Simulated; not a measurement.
# C₄H₃F₃: one molecule under many settings

Aim: run C₄H₃F₃ under a spread of inputs, and see what each costs and gives.

Program: an electronic-structure code, Gaussian basis. Level of theory: the settings change from run to run. These are calculated values, not measurements.

### 1 The geometry

An earlier PBE0-D4 in a triple-zeta def2 set relaxation fixed the geometry.

SMILES `FC1C=CC1(F)F`, 10 atoms, charge 0, spin multiplicity 1.

Atoms are counted from 1 here; the program's logs count them from 0.

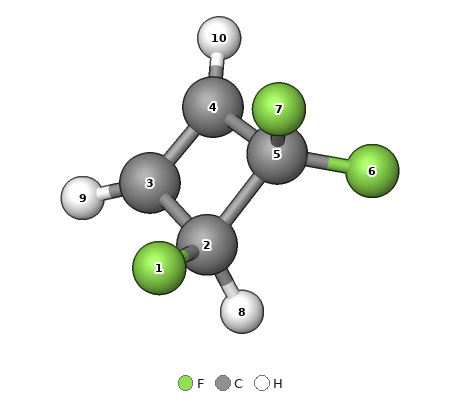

The structure; fluorine green, carbon grey, hydrogen white; atoms are numbered from 1 in the order of the file.

### 2 rPW86-PBE/def2-TZVPD

Set apart from the defaults: D3(BJ) with three-body dispersion, high accuracy, the search for lower states set to off.

in.yaml

```yaml
crystal:
  periodic: [false, false, false]
  atoms:
    - {symbol: F, position_ang: [-0.371846, -2.030326, -0.271720]}
    - {symbol: C, position_ang: [-0.508220, -0.779483, 0.260633]}
    - {symbol: C, position_ang: [0.720443, -0.193173, 0.902411]}
    - {symbol: C, position_ang: [0.804202, 0.849175, 0.072972]}
    - {symbol: C, position_ang: [-0.360809, 0.391790, -0.752533]}
    - {symbol: F, position_ang: [-1.413734, 1.237663, -0.824824]}
    - {symbol: F, position_ang: [-0.084123, 0.003969, -2.009947]}
    - {symbol: H, position_ang: [-1.430453, -0.749970, 0.847229]}
    - {symbol: H, position_ang: [1.293150, -0.507658, 1.764859]}
    - {symbol: H, position_ang: [1.434488, 1.726814, 0.013921]}
basis:
  gaussian: {orbitals: def2-TZVPD}
hamiltonian: {xc: {name: rPW86-PBE}, dispersion: d3bjatm}
accuracy: high
scf: {lower_state_search: off}
output: {forces: true}
```

Launch:

```sh
dft run in.yaml --threads 4 --pin off --events-out ev --progress --plain --max-ram 10444MiB
```

What it wrote:

```text
Functional definition: rPW86-PBE
  name "rPW86-PBE"
  cite "Murray, Lee & Langreth, J. Chem. Theory Comput. 5, 2754 (2009) doi:10.1021/ct900365q"
  cite "Perdew, Burke & Ernzerhof, Phys. Rev. Lett. 77, 3865 (1996) doi:10.1103/PhysRevLett.77.3865"
  parent pbe
  exchange = rpw86_x
  correlation = pbe_c
these checks for a lower state are left out or cut short: stability, starts, cluster_reference, orbital_swaps, neighbouring_geometries, increment
4768 factors; integrals over basis functions are off by at most 4.0e-9 eV
mean field evaluation 1: about -12364.0752 eV, gradient 6.6e1 eV
mean field evaluation 2: about -12353.9023 eV, gradient 9.1e1 eV
mean field evaluation 4: about -12373.1579 eV, gradient 9.3e0 eV
mean field evaluation 8: about -12373.2945 eV, gradient 2.4e-1 eV
mean field evaluation 16: about -12373.2946 eV, gradient 1.3e-4 eV
mean field -12373.29464069 eV, -454.7101911250 hartree, gradient 8.7e-8 eV, S^2 0.000000; 0 other end points of the search recorded, 0 dependent functions left out
the calculation of the forces begins
reference -12373.29465686 eV, -454.7101917193 hartree; 27, 27 occupied and 268, 268 virtual orbitals, 4768 factors
Total energy: -12373.48749818 eV, -454.7172785069 hartree
Atom 0 at    -0.371846    -2.030326    -0.271720 Å, force     0.091259    -1.096223    -0.430153 eV/Å
Atom 1 at    -0.508220    -0.779483     0.260633 Å, force    -0.277555     0.459299     0.536475 eV/Å
Atom 2 at     0.720443    -0.193173     0.902411 Å, force     0.209282    -0.253395     0.474878 eV/Å
Atom 3 at     0.804202     0.849175     0.072972 Å, force     0.301427     0.450897    -0.129824 eV/Å
Atom 4 at    -0.360809     0.391790    -0.752533 Å, force     0.393877    -0.065767     0.598523 eV/Å
Atom 5 at    -1.413734     1.237663    -0.824824 Å, force    -0.999706     0.811926    -0.039719 eV/Å
Atom 6 at    -0.084123     0.003969    -2.009947 Å, force     0.285558    -0.380659    -1.188758 eV/Å
Atom 7 at    -1.430453    -0.749970     0.847229 Å, force    -0.138817     0.004634     0.085279 eV/Å
Atom 8 at     1.293150    -0.507658     1.764859 Å, force     0.062806    -0.043540     0.105443 eV/Å
Atom 9 at     1.434488     1.726814     0.013921 Å, force     0.071869     0.112828    -0.012143 eV/Å
Dipole moment:     0.253289     0.203944     0.519073 e Å
Checks for a lower state left out: stability, starts, cluster_reference, orbital_swaps, neighbouring_geometries, increment
```

It took 15 s on 4 threads of Intel Xeon 6975P-C, shared host; peak memory 2 GiB.

Largest force 1.288 eV/Å, dipole 2.94 D.

### 3 PBE0-DH/def2-TZVPD

in.yaml: that of step 2 with these lines changed.

```diff
@@ -15,5 +15,3 @@
   gaussian: {orbitals: def2-TZVPD}
-hamiltonian: {xc: {name: rPW86-PBE}, dispersion: d3bjatm}
-accuracy: high
-scf: {lower_state_search: off}
+hamiltonian: {xc: {name: PBE0-DH}}
 output: {forces: true}
```

Launched as before.

What it wrote:

```text
Functional definition: PBE0-DH
  name "PBE0-DH"
  cite "Brémond & Adamo, J. Chem. Phys. 135, 024106 (2011) doi:10.1063/1.3604569"
  cite "Perdew, Burke & Ernzerhof, Phys. Rev. Lett. 77, 3865 (1996) doi:10.1103/PhysRevLett.77.3865"
  parameter a = 1/2
  parameter c = 1/8
  exchange = (1 - a)*pbe_x + a*exact_x
  correlation = (1 - c)*pbe_c + c*(mp2_os + mp2_ss)
1948 factors; integrals over basis functions are off by at most 8.9e-4 eV
mean field evaluation 1: about -12328.9490 eV, gradient 4.4e1 eV
mean field evaluation 2: about -12329.0295 eV, gradient 4.4e1 eV
mean field evaluation 4: about -12332.5382 eV, gradient 3.8e0 eV
mean field evaluation 8: about -12332.5672 eV, gradient 3.6e-1 eV
mean field evaluation 16: about -12332.5674 eV, gradient 2.2e-4 eV
mean field -12332.56738332 eV, -453.2134920226 hartree, gradient 6.3e-6 eV, S^2 0.000000; 0 other end points of the search recorded, 0 dependent functions left out
7 core orbitals not correlated: weight in the atoms' cores, before any rotation towards them, 1.000 or more for the frozen orbitals, at most 0.000 for the correlated occupied ones
reference -12332.56741132 eV, -453.2134930514 hartree; 20, 20 occupied and 268, 268 virtual orbitals, 1948 factors
second order -44.96310772 eV of doubles, -0.00000000 eV of singles
the calculation of the forces begins
Total energy: -12338.18779978 eV, -453.4200385179 hartree
Atom 0 at    -0.371846    -2.030326    -0.271720 Å, force    -0.018540     0.248953     0.100382 eV/Å
Atom 1 at    -0.508220    -0.779483     0.260633 Å, force     0.008263    -0.027323    -0.078551 eV/Å
Atom 2 at     0.720443    -0.193173     0.902411 Å, force    -0.032419     0.020416    -0.071259 eV/Å
Atom 3 at     0.804202     0.849175     0.072972 Å, force    -0.056870    -0.058103     0.000734 eV/Å
Atom 4 at    -0.360809     0.391790    -0.752533 Å, force    -0.042751    -0.018654    -0.066145 eV/Å
Atom 5 at    -1.413734     1.237663    -0.824824 Å, force     0.245429    -0.206606    -0.004761 eV/Å
Atom 6 at    -0.084123     0.003969    -2.009947 Å, force    -0.084343     0.111720     0.292501 eV/Å
Atom 7 at    -1.430453    -0.749970     0.847229 Å, force     0.116861    -0.008269    -0.082258 eV/Å
Atom 8 at     1.293150    -0.507658     1.764859 Å, force    -0.063419     0.040383    -0.096590 eV/Å
Atom 9 at     1.434488     1.726814     0.013921 Å, force    -0.072209    -0.102516     0.005945 eV/Å
Dipole moment:     0.269983     0.216639     0.560724 e Å
```

Run time: 15 s. Hardware: 4 threads of Intel Xeon 6975P-C, shared host; peak memory 1.2 GiB.

Largest force 0.324 eV/Å, dipole 3.17 D.

### 4 CAM-B3LYP/def2-mTZVPP

This run has the search for lower states set to light.

in.yaml: that of step 3 with these lines changed.

```diff
@@ -14,4 +14,5 @@
 basis:
-  gaussian: {orbitals: def2-TZVPD}
-hamiltonian: {xc: {name: PBE0-DH}}
+  gaussian: {orbitals: def2-mTZVPP}
+hamiltonian: {xc: {name: CAM-B3LYP}}
+scf: {lower_state_search: light}
 output: {forces: true}
```

Launched as before.

What it wrote:

```text
Functional definition: CAM-B3LYP
  name "CAM-B3LYP"
  cite "Yanai, Tew & Handy, Chem. Phys. Lett. 393, 51 (2004) doi:10.1016/j.cplett.2004.06.011"
  cite "Iikura, Tsuneda, Yanai & Hirao, J. Chem. Phys. 115, 3540 (2001) doi:10.1063/1.1383587"
  cite "Becke, Phys. Rev. A 38, 3098 (1988) doi:10.1103/PhysRevA.38.3098"
  cite "Lee, Yang & Parr, Phys. Rev. B 37, 785 (1988) doi:10.1103/PhysRevB.37.785"
  cite "Vosko, Wilk & Nusair, Can. J. Phys. 58, 1200 (1980) doi:10.1139/p80-159"
  parameter alpha = 0.19
  parameter beta = 0.46
  parameter omega = 0.33/bohr
  parameter ac = 0.81
  # Exact exchange under (alpha + beta erf(omega r))/r, Becke's under what is left of 1/r.
  exchange = (1 - alpha - beta)*b88_x + beta*b88_x_sr(omega) + alpha*exact_x + beta*exact_x_lr(omega)
  correlation = (1 - ac)*vwn5_c + ac*lyp_c
1366 factors; their error is unknown
358 factors; integrals over basis functions are off by at most 9.0e-6 eV
mean field evaluation 1: about -12342.2108 eV, gradient 4.9e1 eV
mean field evaluation 2: about -12343.4315 eV, gradient 4.5e1 eV
mean field evaluation 4: about -12346.4385 eV, gradient 2.4e0 eV
mean field evaluation 8: about -12346.4476 eV, gradient 3.3e-2 eV
mean field evaluation 16: about -12346.4465 eV, gradient 1.6e-4 eV
mean field -12346.44650936 eV, -453.7235404971 hartree, gradient 1.3e-5 eV, S^2 0.000000; 0 other end points of the search recorded, 0 dependent functions left out
the calculation of the forces begins
reference -12346.44661159 eV, -453.7235442538 hartree; 27, 27 occupied and 136, 136 virtual orbitals, 1366 factors
Total energy: -12346.44661159 eV, -453.7235442538 hartree
Atom 0 at    -0.371846    -2.030326    -0.271720 Å, force     0.038713    -0.222649    -0.115959 eV/Å
Atom 1 at    -0.508220    -0.779483     0.260633 Å, force    -0.185894     0.212772     0.177375 eV/Å
Atom 2 at     0.720443    -0.193173     0.902411 Å, force     0.134663     0.204926    -0.081528 eV/Å
Atom 3 at     0.804202     0.849175     0.072972 Å, force     0.051639    -0.136830     0.194868 eV/Å
Atom 4 at    -0.360809     0.391790    -0.752533 Å, force     0.144965    -0.073242     0.168470 eV/Å
Atom 5 at    -1.413734     1.237663    -0.824824 Å, force    -0.203698     0.146030    -0.002817 eV/Å
Atom 6 at    -0.084123     0.003969    -2.009947 Å, force     0.047049    -0.073526    -0.234959 eV/Å
Atom 7 at    -1.430453    -0.749970     0.847229 Å, force     0.042529    -0.017905    -0.049793 eV/Å
Atom 8 at     1.293150    -0.507658     1.764859 Å, force    -0.031019     0.011662    -0.043333 eV/Å
Atom 9 at     1.434488     1.726814     0.013921 Å, force    -0.038945    -0.051238    -0.012325 eV/Å
Dipole moment:     0.259702     0.216492     0.560316 e Å
```

Run time: 1.7 s. Hardware: 4 threads of Intel Xeon 6975P-C, shared host.

Largest force 0.334 eV/Å, dipole 3.14 D.

### 5 wB97X/def2-TZVP

Set apart from the defaults: finite nuclei.

in.yaml: that of step 4 with these lines changed.

```diff
@@ -14,5 +14,4 @@
 basis:
-  gaussian: {orbitals: def2-mTZVPP}
-hamiltonian: {xc: {name: CAM-B3LYP}}
-scf: {lower_state_search: light}
+  gaussian: {orbitals: def2-TZVP, nuclear_model: gaussian}
+hamiltonian: {xc: {name: wB97X}}
 output: {forces: true}
```

Same command.

What it wrote:

```text
Functional definition: wB97X
  name "wB97X"
  cite "Chai & Head-Gordon, J. Chem. Phys. 128, 084106 (2008) doi:10.1063/1.2834918"
  cite "Becke, J. Chem. Phys. 107, 8554 (1997) doi:10.1063/1.475007"
  parameter omega = 0.3/bohr
  parameter cx = 0.157706
  parameter cx1 = 0.726479
  parameter cx2 = 1.04760
  parameter cx3 = -5.70635
  parameter cx4 = 13.2794
  parameter css1 = -4.33879
  parameter css2 = 18.2308
  parameter css3 = -31.7430
  parameter css4 = 17.2901
  parameter cos1 = 2.37031
  parameter cos2 = -11.3995
  parameter cos3 = 6.58405
  parameter cos4 = -3.78132
  # The coefficients of nought are those of the uniform gas.
  exchange = spin_sum(e_x_unif_sr(omega)*poly(b97_u_x, 1 - cx, cx1, cx2, cx3, cx4)) + cx*exact_x_sr(omega)
      + exact_x_lr(omega)
  correlation = spin_sum(e_c_pw_same_spin*poly(b97_u_same, 1, css1, css2, css3, css4))
      + integral(e_c_pw_opposite_spin*poly(b97_u_opposite, 1, cos1, cos2, cos3, cos4))
1320 factors; their error is unknown
300 factors; integrals over basis functions are off by at most 5.6e-6 eV
mean field evaluation 1: about -12344.4885 eV, gradient 4.6e1 eV
mean field evaluation 2: about -12346.1015 eV, gradient 3.9e1 eV
mean field evaluation 4: about -12348.0590 eV, gradient 2.1e0 eV
mean field evaluation 8: about -12348.0725 eV, gradient 4.9e-2 eV
mean field evaluation 16: about -12348.0586 eV, gradient 7.5e-4 eV
mean field -12348.05863234 eV, -453.7827849239 hartree, gradient 7.5e-5 eV, S^2 0.000000; 0 other end points of the search recorded, 0 dependent functions left out
the calculation of the forces begins
reference -12348.05860577 eV, -453.7827839474 hartree; 27, 27 occupied and 208, 208 virtual orbitals, 1320 factors
Total energy: -12348.05860577 eV, -453.7827839474 hartree
Atom 0 at    -0.371846    -2.030326    -0.271720 Å, force     0.036368    -0.152898    -0.074422 eV/Å
Atom 1 at    -0.508220    -0.779483     0.260633 Å, force    -0.128622     0.160591     0.069578 eV/Å
Atom 2 at     0.720443    -0.193173     0.902411 Å, force     0.078133     0.164018    -0.088604 eV/Å
Atom 3 at     0.804202     0.849175     0.072972 Å, force     0.039310    -0.113785     0.155039 eV/Å
Atom 4 at    -0.360809     0.391790    -0.752533 Å, force     0.070734    -0.099790     0.154081 eV/Å
Atom 5 at    -1.413734     1.237663    -0.824824 Å, force    -0.139656     0.106583     0.005587 eV/Å
Atom 6 at    -0.084123     0.003969    -2.009947 Å, force     0.042353    -0.051859    -0.166897 eV/Å
Atom 7 at    -1.430453    -0.749970     0.847229 Å, force     0.030676     0.006052    -0.028449 eV/Å
Atom 8 at     1.293150    -0.507658     1.764859 Å, force    -0.012838     0.006832    -0.019020 eV/Å
Atom 9 at     1.434488     1.726814     0.013921 Å, force    -0.016459    -0.025745    -0.006893 eV/Å
Dipole moment:     0.261360     0.211344     0.548574 e Å
```

Run time: 4.4 s. Hardware: 4 threads of Intel Xeon 6975P-C, shared host; peak memory 0.81 GiB.

Largest force 0.217 eV/Å, dipole 3.09 D.

### 6 wB97M-V/cc-pVTZ-DK

This run has multiplicity 3, restricted open-shell orbitals, atoms shaken by 0.15 Å.

in.yaml

```yaml
crystal:
  periodic: [false, false, false]
  atoms:
    - {symbol: F, position_ang: [-0.238049, -1.907035, -0.074026]}
    - {symbol: C, position_ang: [-0.560577, -0.757642, 0.128801]}
    - {symbol: C, position_ang: [0.723502, -0.280693, 1.083537]}
    - {symbol: C, position_ang: [0.875141, 1.107840, 0.030352]}
    - {symbol: C, position_ang: [-0.392984, 0.750226, -0.694557]}
    - {symbol: F, position_ang: [-1.578597, 1.227989, -0.720454]}
    - {symbol: F, position_ang: [0.054504, 0.054154, -1.774171]}
    - {symbol: H, position_ang: [-1.591568, -0.448848, 1.096244]}
    - {symbol: H, position_ang: [1.313263, -0.497664, 1.774600]}
    - {symbol: H, position_ang: [1.664181, 2.049187, 0.082372]}
basis:
  gaussian: {orbitals: cc-pVTZ-DK}
magnetization: {spin_polarized: false, initial_magnetization: 2}
hamiltonian: {xc: {name: wB97M-V}}
output: {forces: true}
```

The command is unchanged.

What it wrote:

```text
Functional definition: wB97M-V
  name "wB97M-V"
  cite "Mardirossian & Head-Gordon, J. Chem. Phys. 144, 214110 (2016) doi:10.1063/1.4952647"
  cite "Becke, J. Chem. Phys. 107, 8554 (1997) doi:10.1063/1.475007"
  cite "Vydrov & Van Voorhis, J. Chem. Phys. 133, 244103 (2010) doi:10.1063/1.3521275"
  # Of w^i u^j: cxij and so on, Table III.
  parameter omega = 0.3/bohr
  parameter cx = 0.15
  parameter cx01 = 1.007
  parameter cx10 = 0.259
  parameter css00 = 0.443
  parameter css04 = -1.437
  parameter css10 = -4.535
  parameter css20 = -3.390
  parameter css43 = 4.278
  parameter cos00 = 1.000
  parameter cos10 = 1.358
  parameter cos20 = 2.924
  parameter cos21 = -8.812
  parameter cos60 = -1.390
  parameter cos61 = 9.142
  parameter b = 6.0
  parameter c = 0.01
  gx(w, u) = 1 - cx + cx01*u + cx10*w
  gss(w, u) = css00 + css04*u^4 + css10*w + css20*w^2 + css43*w^4*u^3
  gos(w, u) = cos00 + cos10*w + (cos20 + cos21*u)*w^2 + (cos60 + cos61*u)*w^6
  exchange = spin_sum(e_x_unif_sr(omega)*gx(b97_w, b97_u_x)) + cx*exact_x_sr(omega) + exact_x_lr(omega)
  correlation = spin_sum(e_c_pw_mod_same_spin*gss(b97_w, b97_u_same))
      + integral(e_c_pw_mod_opposite_spin*gos(b97_w_opposite, b97_u_opposite)) + vv10(b, c)
1278 factors; their error is unknown
300 factors; integrals over basis functions are off by at most 8.6e-6 eV
mean field evaluation 1: about -12339.3775 eV, gradient 4.9e1 eV
mean field evaluation 2: about -12331.5683 eV, gradient 7.0e1 eV
mean field evaluation 4: about -12345.5994 eV, gradient 4.3e0 eV
mean field evaluation 8: about -12345.8281 eV, gradient 1.8e-1 eV
mean field evaluation 16: about -12345.7962 eV, gradient 3.2e-3 eV
mean field -12345.79618274 eV, -453.6996414345 hartree, gradient 4.2e-5 eV, S^2 2.000000; 0 other end points of the search recorded, 0 dependent functions left out
the calculation of the forces begins
reference -12345.79621957 eV, -453.6996427880 hartree; 28, 26 occupied and 224, 226 virtual orbitals, 1278 factors
Total energy: -12345.79621957 eV, -453.6996427880 hartree
Relativity: scalar
Atom 0 at    -0.238049    -1.907035    -0.074026 Å, force    -0.296624    -7.533640    -3.775875 eV/Å
Atom 1 at    -0.560577    -0.757642     0.128801 Å, force    -0.166549    10.553282    10.459042 eV/Å
Atom 2 at     0.723502    -0.280693     1.083537 Å, force    -6.210885     5.600422    -9.405769 eV/Å
Atom 3 at     0.875141     1.107840     0.030352 Å, force     1.149329     1.151667     3.032808 eV/Å
Atom 4 at    -0.392984     0.750226    -0.694557 Å, force     2.305962    -7.333808     2.319871 eV/Å
Atom 5 at    -1.578597     1.227989    -0.720454 Å, force    -1.048885     2.347511    -1.117934 eV/Å
Atom 6 at     0.054504     0.054154    -1.774171 Å, force    -0.106698     1.569305    -3.997301 eV/Å
Atom 7 at    -1.591568    -0.448848     1.096244 Å, force     2.194236    -1.556056    -2.996064 eV/Å
Atom 8 at     1.313263    -0.497664     1.774600 Å, force     4.773390    -2.223840     5.980088 eV/Å
Atom 9 at     1.664181     2.049187     0.082372 Å, force    -2.593278    -2.574843    -0.498866 eV/Å
Dipole moment:     0.139782     0.212320     0.152954 e Å
```

It took 11 s on 4 threads of Intel Xeon 6975P-C, shared host; peak memory 1.3 GiB.

Largest force 14.859 eV/Å, dipole 1.42 D.

### 7 r2SCAN0/aug-pcseg-2

This run has charge +1, multiplicity 2, D3(BJ) dispersion, high accuracy.

in.yaml

```yaml
crystal:
  periodic: [false, false, false]
  atoms:
    - {symbol: F, position_ang: [-0.371846, -2.030326, -0.271720]}
    - {symbol: C, position_ang: [-0.508220, -0.779483, 0.260633]}
    - {symbol: C, position_ang: [0.720443, -0.193173, 0.902411]}
    - {symbol: C, position_ang: [0.804202, 0.849175, 0.072972]}
    - {symbol: C, position_ang: [-0.360809, 0.391790, -0.752533]}
    - {symbol: F, position_ang: [-1.413734, 1.237663, -0.824824]}
    - {symbol: F, position_ang: [-0.084123, 0.003969, -2.009947]}
    - {symbol: H, position_ang: [-1.430453, -0.749970, 0.847229]}
    - {symbol: H, position_ang: [1.293150, -0.507658, 1.764859]}
    - {symbol: H, position_ang: [1.434488, 1.726814, 0.013921]}
basis:
  gaussian: {orbitals: aug-pcseg-2}
total_charge: 1
magnetization: {spin_polarized: true, initial_magnetization: 1}
hamiltonian: {xc: {name: r2SCAN0}, dispersion: d3bj}
accuracy: high
```

Launched as before.

What it wrote:

```text
Warning: the engine holds no damping parameters fitted to this dispersion correction and functional, so the run takes those fitted to r2scan0 beside the three-body term, which d3bj leaves out (hamiltonian.dispersion, under Limitations)
Functional definition: r2SCAN0
  name "r2SCAN0"
  cite "Bursch, Neugebauer, Ehlert & Grimme, J. Chem. Phys. 156, 134105 (2022) doi:10.1063/5.0086040"
  cite "Furness, Kaplan, Ning, Perdew & Sun, J. Phys. Chem. Lett. 11, 8208 (2020) doi:10.1021/acs.jpclett.0c02405"
  cite "Furness, Kaplan, Ning, Perdew & Sun, J. Phys. Chem. Lett. 11, 9248 (2020) doi:10.1021/acs.jpclett.0c03077"
  parent r2scan
  parameter a = 0.25
  parameter k0 = 0.174
  parameter k1 = 0.065
  parameter a1 = 4.9479
  exchange = (1 - a)*r2scan_x(k0 = k0, k1 = k1, a1 = a1) + a*exact_x
  correlation = r2scan_c
5904 factors; integrals over basis functions are off by at most 3.2e-9 eV
mean field evaluation 1: about -12325.3486 eV, gradient 4.4e1 eV
mean field evaluation 2: about -12327.0314 eV, gradient 4.0e1 eV
mean field evaluation 4: about -12332.0111 eV, gradient 2.2e0 eV
mean field evaluation 8: about -12332.1140 eV, gradient 6.6e-1 eV
mean field evaluation 16: about -12332.1331 eV, gradient 4.8e-2 eV
mean field evaluation 32: about -12332.1332 eV, gradient 1.1e-4 eV
mean field -12332.13317911 eV, -453.1975353123 hartree, gradient 7.4e-8 eV, S^2 0.756656; 4 other end points of the search recorded, 0 dependent functions left out
reference -12332.13318356 eV, -453.1975354759 hartree; 27, 26 occupied and 364, 365 virtual orbitals, 5904 factors
Total energy: -12332.19114998 eV, -453.1996657022 hartree
```

Run time: 81 s. Hardware: 4 threads of Intel Xeon 6975P-C, shared host; peak memory 5.3 GiB.

⟨S²⟩ 0.757.

[end of part 1 of 2]
